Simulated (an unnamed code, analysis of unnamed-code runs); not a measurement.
## Charge state 0 of Na_i (8-fold void) in NaF (Fm-3m)

Wanted: the geometry of Na_i (8-fold void) at charge 0 in NaF (Fm-3m), and the states that it brings. We take a cell of 54 host atoms with 1 Na put in.

Method: plane-wave PAW DFT, PBEsol; relaxation and single points of a defect supercell, in the unnamed code.

## (1) The structure

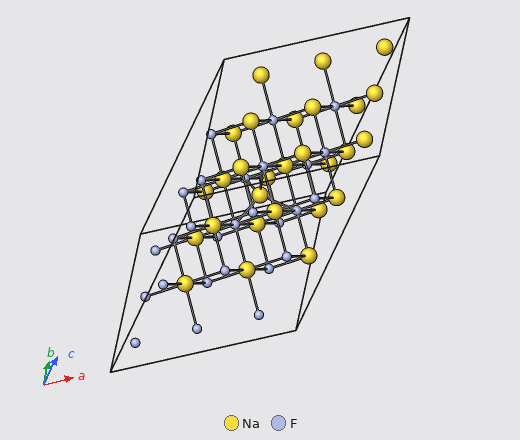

The starting structure, seen from a free direction (sodium yellow, fluorine light blue). Bonds to atoms that aren't drawn are left out.

The cell holds 55 atoms: 28 Na and 27 F. Its edges and angles: a = 9.817 Å, b = 9.817 Å, c = 9.817 Å, α = 60.0°, β = 60.0°, γ = 60.0°. It derives from NaF (space group Fm-3m). Nearest the centre at fractional (0.250, 0.250, 0.917): Na55 at 0.00 Å, F2 at 2.00 Å, Na25 at 2.00 Å, F24 at 2.00 Å, F12 at 2.00 Å, Na7 at 2.00 Å, Na19 at 2.00 Å, Na29 at 2.00 Å.

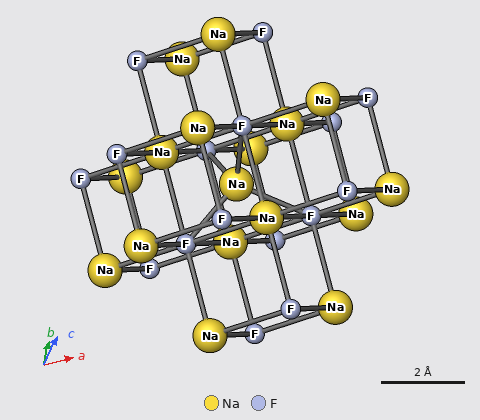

The atoms within 5 Å of the centre.

The host's dielectric constants go in as inputs: 1.89 for the electrons alone, 5.29 with the ions, from a response run on this crystal (DFPT, PBEsol) at that run's own cell.

The cell's shortest repeat is 9.8 Å.

The run is spin-polarised, with the moment locked to 1 μB.

## (2) Geometry, PBEsol

Random displacements of about 0.05 Å break the site symmetry at the start, so that the relaxation can reach a distorted minimum if there is one. Forces are taken at the zone centre alone. The electron count is odd, so at least one spin is unpaired; this run locks the moment at 1 μB.

Input file q0_M1.relax_smeared/input.yaml:

```yaml
crystal:
  lattice:
    - [0.0, 6.94172331, 6.94172331]
    - [6.94172331, 0.0, 6.94172331]
    - [6.94172331, 6.94172331, 0.0]
  atoms:
    - { symbol: Na, position: [0.0, 0.0, 0.0] }
    - { symbol: F, position: [0.16666667, 0.16666667, 0.16666667] }
    - { symbol: Na, position: [0.0, 0.0, 0.33333333] }
    - { symbol: F, position: [0.16666667, 0.16666667, 0.5] }
    - { symbol: Na, position: [0.0, 0.0, 0.66666667] }
    - { symbol: F, position: [0.16666667, 0.16666667, 0.83333333] }
    - { symbol: Na, position: [0.0, 0.33333333, 0.0] }
    - { symbol: F, position: [0.16666667, 0.5, 0.16666667] }
    - { symbol: Na, position: [0.0, 0.33333333, 0.33333333] }
    - { symbol: F, position: [0.16666667, 0.5, 0.5] }
    - { symbol: Na, position: [0.0, 0.33333333, 0.66666667] }
    - { symbol: F, position: [0.16666667, 0.5, 0.83333333] }
    - { symbol: Na, position: [0.0, 0.66666667, 0.0] }
    - { symbol: F, position: [0.16666667, 0.83333333, 0.16666667] }
    - { symbol: Na, position: [0.0, 0.66666667, 0.33333333] }
    - { symbol: F, position: [0.16666667, 0.83333333, 0.5] }
    - { symbol: Na, position: [0.0, 0.66666667, 0.66666667] }
    - { symbol: F, position: [0.16666667, 0.83333333, 0.83333333] }
    - { symbol: Na, position: [0.33333333, 0.0, 0.0] }
    - { symbol: F, position: [0.5, 0.16666667, 0.16666667] }
    - { symbol: Na, position: [0.33333333, 0.0, 0.33333333] }
    - { symbol: F, position: [0.5, 0.16666667, 0.5] }
    - { symbol: Na, position: [0.33333333, 0.0, 0.66666667] }
    - { symbol: F, position: [0.5, 0.16666667, 0.83333333] }
    - { symbol: Na, position: [0.33333333, 0.33333333, 0.0] }
    - { symbol: F, position: [0.5, 0.5, 0.16666667] }
    - { symbol: Na, position: [0.33333333, 0.33333333, 0.33333333] }
    - { symbol: F, position: [0.5, 0.5, 0.5] }
    - { symbol: Na, position: [0.33333333, 0.33333333, 0.66666667] }
    - { symbol: F, position: [0.5, 0.5, 0.83333333] }
    - { symbol: Na, position: [0.33333333, 0.66666667, 0.0] }
    - { symbol: F, position: [0.5, 0.83333333, 0.16666667] }
    - { symbol: Na, position: [0.33333333, 0.66666667, 0.33333333] }
    - { symbol: F, position: [0.5, 0.83333333, 0.5] }
    - { symbol: Na, position: [0.33333333, 0.66666667, 0.66666667] }
    - { symbol: F, position: [0.5, 0.83333333, 0.83333333] }
    - { symbol: Na, position: [0.66666667, 0.0, 0.0] }
    - { symbol: F, position: [0.83333333, 0.16666667, 0.16666667] }
    - { symbol: Na, position: [0.66666667, 0.0, 0.33333333] }
    - { symbol: F, position: [0.83333333, 0.16666667, 0.5] }
    - { symbol: Na, position: [0.66666667, 0.0, 0.66666667] }
    - { symbol: F, position: [0.83333333, 0.16666667, 0.83333333] }
    - { symbol: Na, position: [0.66666667, 0.33333333, 0.0] }
    - { symbol: F, position: [0.83333333, 0.5, 0.16666667] }
    - { symbol: Na, position: [0.66666667, 0.33333333, 0.33333333] }
    - { symbol: F, position: [0.83333333, 0.5, 0.5] }
    - { symbol: Na, position: [0.66666667, 0.33333333, 0.66666667] }
    - { symbol: F, position: [0.83333333, 0.5, 0.83333333] }
    - { symbol: Na, position: [0.66666667, 0.66666667, 0.0] }
    - { symbol: F, position: [0.83333333, 0.83333333, 0.16666667] }
    - { symbol: Na, position: [0.66666667, 0.66666667, 0.33333333] }
    - { symbol: F, position: [0.83333333, 0.83333333, 0.5] }
    - { symbol: Na, position: [0.66666667, 0.66666667, 0.66666667] }
    - { symbol: F, position: [0.83333333, 0.83333333, 0.83333333] }
    - { symbol: Na, position: [0.25, 0.25, 0.916667] }
  host:
    repeats: [3, 3, 3]
    atoms:
      - { symbol: Na, position: [0.0, 0.0, 0.0] }
      - { symbol: F, position: [0.5, 0.5, 0.5] }
basis:
  ecutwfc: 420
  xc_grid: 2
hamiltonian:
  xc: pbesol
  pseudopotentials: { kind: paw, paw: { folder: soft_1 }, xc_functional: pbe }
kpoints:
  mp_grid: { grid: [1, 1, 1] }
magnetization:
  spin_polarized: true
  initial_magnetization: 1
  spin_locking: { lock_magnetization: hard }
scf:
  occupations: { method: fermi_dirac, width: 0.01 }
  max_iter: 100
output:
  forces: true
  charged_corrections:
    epsilon: 1.89
    static_epsilon: 5.29
    defect_position: [0.25, 0.25, 0.916667]
relax:
  f_tol: 0.01
  max_steps: 80
  random_displacement: { amplitude: 0.05, seed: 7742 }
checkpoint:
  write: "../q0_M1.relax_smeared.run"
  compress: false
  write_wavefunctions: true
  write_every: 100000
```

The run is started by

```bash
dft run input.yaml --threads 4 --pin off --max-ram 11304MiB --backend cpu --events-out ev --progress --plain --runs-dir out
```

Numbers of over 12 decimals in the logs are rounded to 6 here.

What it wrote:

```text
[... repeated set-up lines and file paths are left out, and long positions are rounded to six places ...]
Engine: dft, aarch64-unknown-linux-gnu
Pseudopotentials: kind: paw
Pseudopotential: Na, paw, valence charge 9, recommended cutoff 420 eV (normal), soft_1/Na.paw
Pseudopotential: F, paw, valence charge 7, recommended cutoff 420 eV (normal), soft_1/F.paw
Functional definition: PBEsol
  exchange = pbesol_x
  correlation = pbesol_c
Crystal: 55 atoms, lattice volume = 669.009 Å³
Basis set: ecut = 420 eV, 13107 PW (Γ), exchange–correlation on 144×144×144 points (8 copies of the dense FFT grid, shifted against one another)
Bands: 276, of which v1, the nominal top of the filled ones, is band 221 counted from 1 (220 counted from 0)
Symmetry: 1 space group operations
k-points: 1
Non-local potential: Na, projectors of the file, l = 0: 3, l = 1: 2, l = 2: 1
Non-local potential: F, projectors of the file, l = 0: 2, l = 1: 2, l = 2: 1
PAW form: soft (Blöchl's): semilocal exchange-correlation on the pseudo side does not see the compensation charge
PAW frozen core: Na, regenerated for the run's functional, and the local potential with it (the file was generated under x = pbe(κ = 0.804, μ = 0.219515), c = pbe(β = 0.066725))
PAW frozen core: F, regenerated for the run's functional, and the local potential with it (the file was generated under x = pbe(κ = 0.804, μ = 0.219515), c = pbe(β = 0.066725))
PAW one-centre angular grid: Na, 110 points (default); XC on 64 Gauss nodes
PAW one-centre angular grid: F, 110 points (default); XC on 64 Gauss nodes
Initial density: superposition of atomic densities (chi_scale 0.1, normalization cell, long waves kept (reshape's long-wave potential 0.39 eV rms))
Starting moments: Σ|m| = 1 μB on 55 of 55 sites
Initial wavefunctions: pseudopotential atomic-orbital guess
Functional: x = pbesol(κ = 0.804, μ = 0.123457), c = pbesol(β = 0.046)
SCF iter   1: F=—  HF=-63079.957373 eV  |F-HF|=—  |Δ(HF+E_count)|=         —  Δρ=1.10e-1 (↑1.09e-1 ↓1.10e-1)  dr2=2.35e2  dr2_m=2.41e-2  M=1.000 μB ∫|m|=1.002 μB  β_m=0.30  ethr=3.10e-3  ⟨swp⟩=5.0  Hψ=1920  notcnv=0  defer=78
preconditioner: auto → Resta (q_TF=auto, 2.545 Å⁻¹)  ε∞=4.3  [insulator: Δε(μ)=1.916 eV  Ē_g=10.102 eV  σ=0.010 eV  W_gap=1.00  n_scr=168 (ndim 8)  ℏωp=18.3 eV  f_vac=0.000  D(μ)=0.00/eV (n_scr^D=0)  ε∞_Penn≈4.3]
spin=Collinear: Resta preconditioning applied to the charge; magnetization (m = ρ↑ − ρ↓) channel mixes plain (no charge-response kernel on spin).
SCF iter   2: F=—  HF=-63019.026069 eV  |F-HF|=—  |Δ(HF+E_count)|=    6.09e1  Δρ=4.51e-2 (↑4.37e-2 ↓4.51e-2)  dr2=4.68e1  dr2_m=1.23e-2  M=1.000 μB ∫|m|=1.006 μB  β_m=0.39  ethr=3.10e-3  ⟨swp⟩=3.0  Hψ=1039  notcnv=0  defer=102
SCF iter   3: F=—  HF=-63003.687916 eV  |F-HF|=—  |Δ(HF+E_count)|=    1.53e1  Δρ=1.77e-2 (↑1.67e-2 ↓1.77e-2)  dr2=8.48e0  dr2_m=3.62e-3  M=1.000 μB ∫|m|=1.018 μB  β_m=0.62  ethr=3.10e-3  ⟨swp⟩=3.0  Hψ=1054  notcnv=0  defer=94
SCF iter   4: F=—  HF=-63000.897554 eV  |F-HF|=—  |Δ(HF+E_count)|=    2.79e0  Δρ=5.13e-3 (↑4.93e-3 ↓5.13e-3)  dr2=5.76e-1  dr2_m=4.26e-4  M=1.000 μB ∫|m|=1.039 μB  β_m=0.71  ethr=1.92e-3  ⟨swp⟩=2.5  Hψ=911  notcnv=0  defer=94
SCF iter   5: F=—  HF=-63000.870188 eV  |F-HF|=—  |Δ(HF+E_count)|=   2.74e-2  Δρ=1.73e-3 (↑1.70e-3 ↓1.73e-3)  dr2=5.28e-2  dr2_m=3.93e-5  M=1.000 μB ∫|m|=1.046 μB  β_m=0.75  ethr=1.31e-4  ⟨swp⟩=3.0  Hψ=870  notcnv=0  defer=94
SCF iter   6: F=—  HF=-63000.890774 eV  |F-HF|=—  |Δ(HF+E_count)|=   2.06e-2  Δρ=8.71e-4 (↑8.68e-4 ↓8.71e-4)  dr2=1.20e-2  dr2_m=9.01e-6  M=1.000 μB ∫|m|=1.047 μB  β_m=0.75  ethr=1.20e-5  ⟨swp⟩=3.0  Hψ=870  notcnv=0  defer=94
SCF iter   7: F=—  HF=-63000.896111 eV  |F-HF|=—  |Δ(HF+E_count)|=   5.34e-3  Δρ=1.23e-4 (↑1.23e-4 ↓1.21e-4)  dr2=3.28e-4  dr2_m=6.60e-7  M=1.000 μB ∫|m|=1.048 μB  β_m=0.87  ethr=2.72e-6  ⟨swp⟩=2.0  Hψ=1032  notcnv=0  defer=94
SCF iter   8: F=—  HF=-63000.897749 eV  |F-HF|=—  |Δ(HF+E_count)|=   1.64e-3  Δρ=7.27e-5 (↑7.27e-5 ↓7.25e-5)  dr2=7.99e-5  dr2_m=1.91e-8  M=1.000 μB ∫|m|=1.049 μB  β_m=0.74  ethr=7.43e-8  ⟨swp⟩=2.0  Hψ=916  notcnv=0  defer=94
SCF iter   9: F=—  HF=-63000.897738 eV  |F-HF|=—  |Δ(HF+E_count)|=   1.15e-5  Δρ=1.71e-5 (↑1.71e-5 ↓1.67e-5)  dr2=5.56e-6  dr2_m=8.35e-9  M=1.000 μB ∫|m|=1.049 μB  β_m=0.77  ethr=1.81e-8  ⟨swp⟩=2.0  Hψ=899  notcnv=0  defer=94
SCF iter  10: F=-63000.897739 eV  HF=-63000.897739 eV  |F-HF|=4.54e-8  |Δ(HF+E_count)|=   1.58e-6  Δρ=5.84e-6 (↑5.79e-6 ↓5.84e-6)  dr2=8.04e-7  dr2_m=1.47e-9  M=1.000 μB ∫|m|=1.049 μB  ethr=5.67e-10  ⟨swp⟩=3.0  Hψ=1442  notcnv=0
SCF 1 converged in 10 iterations: F = -63000.897739 eV  dr2 = 8.04e-7
  greatest PAW one-centre occupation: 1.001 electrons in one spin orbital (limit 2), on the Na atom at site 54 (counted from 0), in its partial waves of l = 1
relax step   1: F+E_penalty+E_count = -63000.89773942 eV  Δ(F+E_penalty+E_count) = +0.000e0 eV  max|allowed force component| = 2.161e0 eV/Å  Δτ_max = 0.0000 Å  (10 SCF iters, dr2 threshold 2.50e-6 eV, accepted)
[... the SCF cycles and remarks between the steps are left out from here to the last step ...]
relax step   2: F+E_penalty+E_count = -63002.15684455 eV  Δ(F+E_penalty+E_count) = -1.259e0 eV  max|allowed force component| = 1.451e0 eV/Å  Δτ_max = 0.1071 Å  (5 SCF iters, dr2 threshold 1.00e-4 eV, accepted)
relax step   3: F+E_penalty+E_count = -63003.35614997 eV  Δ(F+E_penalty+E_count) = -1.199e0 eV  max|allowed force component| = 4.651e-1 eV/Å  Δτ_max = 0.2000 Å  (6 SCF iters, dr2 threshold 1.00e-4 eV, accepted)
relax step   4: F+E_penalty+E_count = -63003.54259115 eV  Δ(F+E_penalty+E_count) = -1.864e-1 eV  max|allowed force component| = 9.600e-3 eV/Å  Δτ_max = 0.1314 Å  (6 SCF iters, dr2 threshold 2.22e-5 eV, accepted)
iter 1 solved again at ethr=1.13e-9 eV; its pass at ethr=3.10e-3 eV (dr2=5.00e-6 eV) is discarded
SCF iter   1: F=—  HF=-63003.542591 eV  |F-HF|=—  |Δ(HF+E_count)|=         —  Δρ=1.33e-5 (↑1.29e-5 ↓1.33e-5)  dr2=5.01e-6  dr2_m=3.27e-8  M=1.000 μB ∫|m|=1.047 μB  β_m=0.30  ethr=1.13e-9  ⟨swp⟩=1.0  Hψ=1506  notcnv=0  defer=94
SCF iter   2: F=—  HF=-63003.542591 eV  |F-HF|=—  |Δ(HF+E_count)|=   3.40e-7  Δρ=9.17e-6 (↑8.72e-6 ↓9.17e-6)  dr2=2.80e-6  dr2_m=2.05e-8  M=1.000 μB ∫|m|=1.047 μB  β_m=0.65  ethr=1.13e-9  ⟨swp⟩=2.0  Hψ=464  notcnv=0  defer=94
SCF iter   3: F=—  HF=-63003.542592 eV  |F-HF|=—  |Δ(HF+E_count)|=   8.84e-7  Δρ=4.16e-6 (↑4.16e-6 ↓4.11e-6)  dr2=3.49e-7  dr2_m=1.75e-9  M=1.000 μB ∫|m|=1.047 μB  β_m=0.61  ethr=6.36e-10  ⟨swp⟩=2.0  Hψ=832  notcnv=0  defer=94
SCF iter   4: F=-63003.542592 eV  HF=-63003.542592 eV  |F-HF|=1.51e-9  |Δ(HF+E_count)|=   1.89e-8  Δρ=6.20e-7 (↑6.15e-7 ↓6.20e-7)  dr2=6.52e-9  dr2_m=1.35e-10  M=1.000 μB ∫|m|=1.047 μB  ethr=2.27e-11  ⟨swp⟩=4.0  Hψ=1578  notcnv=0
SCF 5 converged in 4 iterations: F = -63003.542592 eV  dr2 = 6.52e-9
relax step   5: F+E_penalty+E_count = -63003.54259197 eV  Δ(F+E_penalty+E_count) = -8.208e-7 eV  max|allowed force component| = 9.521e-3 eV/Å  Δτ_max = 0.0000 Å  (4 SCF iters, accepted)
NSCF: frozen V_eff on 1 k-points
the band table was solved once a step of the walk had ended and its energy, with any forces and stress, was formed, with the checks that follow a solve (1994 applications of the Hamiltonian). They found nothing against the state; [...]
SCF converged after 4 iterations
Magnetization: 1.0000 μB (221.0000 up, 220.0000 down)
Absolute magnetization: 1.0529 μB (∫|ρ↑−ρ↓|, with the PAW one-centre terms)
Spin contamination: 0.0005 ħ² per cell (⟨S²⟩ above its minimum at these occupations)
Per-site moments (μB) at R_I (Å): [(0.00503743, 0.941885), (0.000851701, 0.848818), (0.00503034, 0.941508), [... 52 left out ...]
Free energy (F): -63003.542592 eV
Harris-Foulkes:  -63003.542592 eV  (|F-HF|=1.51e-9)
Internal energy: -63003.542592 eV  (E = F + TS)
E sigma→0 (E₀):  -63003.542592 eV
Fermi energy:    7.122593 (↑ 8.375936, ↓ 4.139059) eV
--- Per-component energies (eV) ---
  E_band       = -6443.533804
  E_kinetic    = 8554.716482
  E_local      = -50995.446923  (includes V_loc(G=0)·N_el)
  E_nonlocal   = 10173.026278
  E_hartree    = 17260.130871
  E_xc         = -3102.988142
  E_vxc        = -4008.427612  (∫ρ·V_xc dr)
  E_paw        = -13282.594546  (= ΣΔE_a)
  E_vpaw       = -4687.685570  (= ΣTr[D̂ρ^β])
  E_aug_tail   = 0.020342  (compensation charges beyond the density's cutoff)
  E_ewald      = -31613.084332
  E_core_change = 2.677379  (= ΣΔE_core)
  E_smearing   = -0.000000  (= −TS)
  E_closure    = -0.000000  (closes the sum)
  Σ components = -63003.542592   (vs F -63003.542592, Δ=0.00e0)
--- Forces (eV/Å), atoms counted from 1 ---
  atom   1  Na    -0.00111035    -0.00036312    -0.00134251
  atom   2  F     -0.00557667    -0.00104205     0.00262612
  [... 3 atoms left out ...]
  atom   6  F      0.00694398     0.00402885    -0.00001313
  atom   7  Na    -0.00030229    -0.00551705    -0.00756950
  [... 1 atom left out ...]
  atom   9  Na     0.00036154     0.00029304    -0.00020297
  [... 2 atoms left out ...]
  atom  12  F     -0.00595722     0.00007307    -0.00119133
  [... 6 atoms left out ...]
  atom  19  Na    -0.00329891     0.00360971    -0.00643336
  [... 4 atoms left out ...]
  atom  24  F      0.00290887    -0.00154256    -0.00315585
  atom  25  Na     0.00208982     0.00508025     0.00228860
  [... 3 atoms left out ...]
  atom  29  Na    -0.00292646    -0.00588964     0.00436457
  [... 25 atoms left out ...]
  atom  55  Na     0.00542610     0.00291951     0.00952056
  max |Σ_I F_I| component: 3.07e-5 eV/Å
--- Band table (eV) ---
  k-point 0 ↑: bands = ["-46.9507", "-46.3707", "-46.3670", "-46.3609", [... 268 left out ...] "15.3626", "15.3666", "15.3688", "15.7194"]
  k-point 0 ↓: bands = ["-46.9429", "-46.3632", "-46.3596", "-46.3535", [... 268 left out ...] "15.4724", "15.4763", "15.4783", "15.8463"]
--- Relaxed structure (5 steps of the walk, 5 accepted, 0 SCFs on fresh bases) ---
  F+E_penalty+E_count = -63003.54259197 eV   max|allowed force component| = 9.521e-3 eV/Å
  atoms:
    - { symbol: Na, position: [-0.002258, -0.001641, 0.000184] }
    - { symbol: F, position: [0.164059, 0.165562, 0.172850] }
    [... 3 atoms left out ...]
    - { symbol: F, position: [0.165002, 0.164675, 0.829510] }
    - { symbol: Na, position: [-0.049542, 0.351176, 0.016159] }
    [... 1 atom left out ...]
    - { symbol: Na, position: [-0.002496, 0.335160, 0.336677] }
    [... 2 atoms left out ...]
    - { symbol: F, position: [0.164297, 0.506878, 0.831367] }
    [... 6 atoms left out ...]
    - { symbol: Na, position: [0.350413, -0.049061, 0.015487] }
    [... 4 atoms left out ...]
    - { symbol: F, position: [0.506462, 0.165064, 0.830275] }
    - { symbol: Na, position: [0.349324, 0.350688, 0.015576] }
    [... 3 atoms left out ...]
    - { symbol: Na, position: [0.350185, 0.349924, 0.616729] }
    [... 25 atoms left out ...]
    - { symbol: Na, position: [0.249601, 0.249966, 0.916137] }
```

Run time: 39 s. Hardware: 4 threads of Arm Neoverse V1, shared host; peak memory 1.4 GiB.

The steps of the relaxation:

| step | energy less that of the first step (eV) | largest force component (eV/Å) |
| --- | --- | --- |
| 1 | 0.0000 | 2.1608 |
| 2 | -1.2591 | 1.4508 |
| 3 | -2.4584 | 0.4651 |
| 4 | -2.6449 | 0.0096 |
| 5 | -2.6449 | 0.0095 |

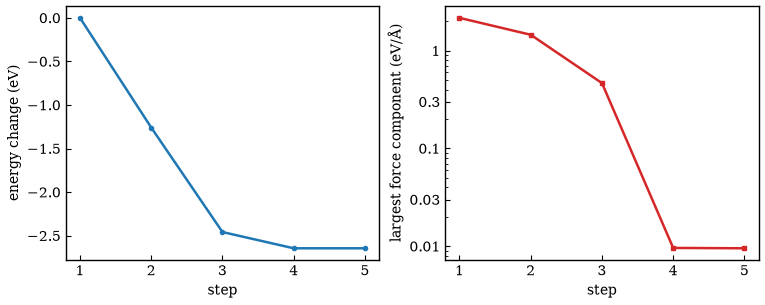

Energy and largest force along the relaxation.

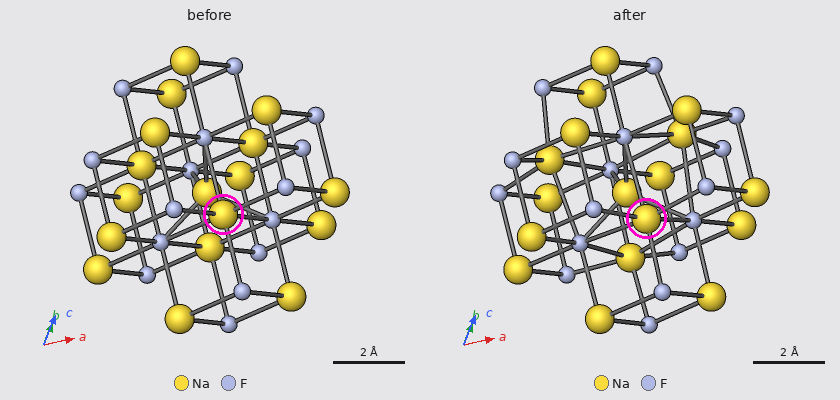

Before and after: the atoms that start within 5 Å of the centre. Na19, which moves most, is ringed if it is among them.

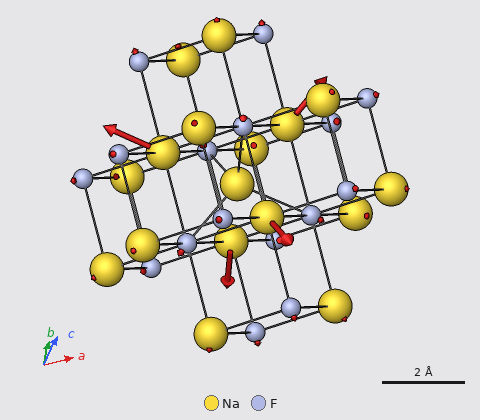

Displacements in the relaxation from the typed sites near the centre, exaggerated, the mean shift taken out; the longest in the cell stands for 0.40 Å.

The atoms that moved most (Å, from the sites as typed, ahead of the random displacement, the mean shift of all atoms taken out):

```csv
atom,dx,dy,dz,length
Na19,-0.233,0.230,-0.227,0.398
Na7,0.236,-0.228,-0.225,0.398
Na29,-0.231,-0.225,0.227,0.395
Na25,0.229,0.223,0.226,0.392
F6,-0.040,-0.034,-0.030,0.061
F2,0.035,0.029,-0.031,0.055
F44,0.051,-0.004,-0.004,0.051
F24,-0.032,0.028,0.029,0.051
```

The largest force component ends at 0.0095 eV/Å, within the tolerance of 0.01 eV/Å. The energy fell by 2.64 eV, counted from the randomly displaced start.

Neighbours of Na55 at the end:

```csv
atom,distance (Å)
F6,2.056
F2,2.058
F24,2.059
F12,2.059
Na19,2.397
Na7,2.398
Na29,2.400
Na25,2.404
```

[end of part 1 of 2]

[Logs are printed without paths, hosts, clocks, repeated set-up lines and the standing remarks that a program may print on its own settings, such as how far it seeks lower states.]

[Hosts, paths, dates, database ids (printed as entryN), source tags and the programs' standing remarks are cut or masked in the printed files.]

[A defect's name tells the site on which it was built; relaxed atoms can leave that site.]

[For some hosts the program warned that the k-mesh of the response run may be too coarse for force constants and the static dielectric constant; such warnings are not shown here.]
